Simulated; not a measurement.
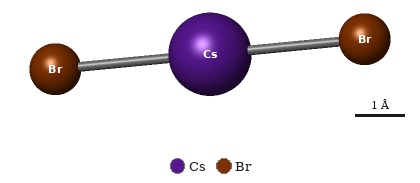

Fig. 1: The structure as given in the input (ball-and-stick view, seen at a tilt). Sticks mark near contacts.

Run report: CsBr2 (charge −1), single-point calculation

System: CsBr2, charge −1.
Method: UKS PBE-D4/def2-TZVPD.

The geometry comes from this level: PBE0-D4/def2-TZVPD.

Input file:
```yaml
crystal:
  periodic: [false, false, false]
  atoms:
    - {symbol: Cs, position_ang: [0.000010, 0.000279, -0.000448]}
    - {symbol: Br, position_ang: [2.965142, 0.931686, 1.262788]}
    - {symbol: Br, position_ang: [-2.965152, -0.931964, -1.262331]}
basis:
  gaussian: {orbitals: def2-TZVPD, initial_orbitals: start.molden}
total_charge: -1
magnetization: {spin_polarized: true, initial_magnetization: 0}
hamiltonian: {xc: pbe, dispersion: d4}
scf: {omitted_lower_state_checks: [starts]}
output: {orbitals: {seedname: orbitals}}
```

Run on 4 threads of Arm Neoverse V1, 23 GiB of memory available, shared host.

Command:
```bash
dft run in.yaml --threads 4 --pin off --events-out ev --progress --plain --max-ram 3916MiB
```

Output:
```
Functional definition: PBE
  name "PBE"
  cite "Perdew, Burke & Ernzerhof, Phys. Rev. Lett. 77, 3865 (1996) doi:10.1103/PhysRevLett.77.3865"
  parent pbe
  parameter kappa = 0.804
  parameter beta = 0.06672455060314922
  exchange = pbe_x(kappa = kappa, mu = beta*pi^2/3)
  correlation = pbe_c(beta = beta)
these checks for a lower state are left out or cut short: starts
1149 factors; their error is unknown
mean field evaluation 1: about -140626.2173 eV, gradient 8.0e0 eV
mean field evaluation 2: about -140626.2897 eV, gradient 1.2e-1 eV
mean field evaluation 4: about -140626.2824 eV, gradient 3.5e-4 eV
mean field evaluation 8: about -140626.2824 eV, gradient 7.2e-6 eV
mean field -140626.28242181 eV, -5167.9205590839 hartree, gradient 7.2e-6 eV, S^2 0.000000; 0 other end points of the search recorded, 0 dependent functions left out
reference -140626.28246763 eV, -5167.9205607675 hartree; 40, 40 occupied and 106, 106 virtual orbitals, 1149 factors
Total energy: -140626.32679376 eV, -5167.9221897228 hartree
Checks for a lower state left out: starts
```

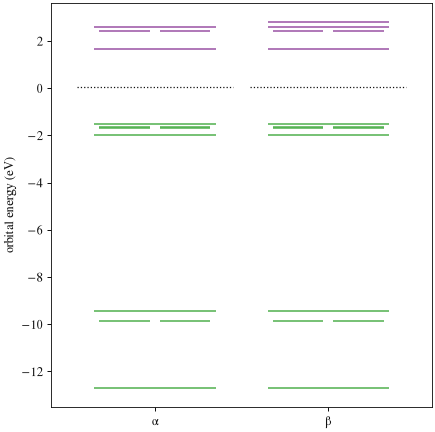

Fig. 2: Orbital energies near the frontier for α and β spins; the dotted line parts filled from empty levels, and levels within 0.02 eV of each other stand side by side. α: highest filled −1.54 eV, lowest empty 1.65 eV, 3.19 eV apart; β: highest filled −1.54 eV, lowest empty 1.65 eV, 3.19 eV apart.

Summary:

```json
{"quantity": "outcome", "value": "converged"}
{"quantity": "total energy", "value": "−140626.3268 eV"}
{"quantity": "mean-field energy", "value": "−140626.2825 eV"}
{"quantity": "dispersion energy", "value": "−0.0443 eV"}
{"quantity": "SCF solution under orbital rotations", "value": "stable"}
{"quantity": "HOMO", "value": "−1.54 eV"}
{"quantity": "LUMO", "value": "1.65 eV"}
{"quantity": "wall time", "value": "3.6 s (CPU time 14 s)"}
{"quantity": "peak memory", "value": "0.35 GiB"}
```
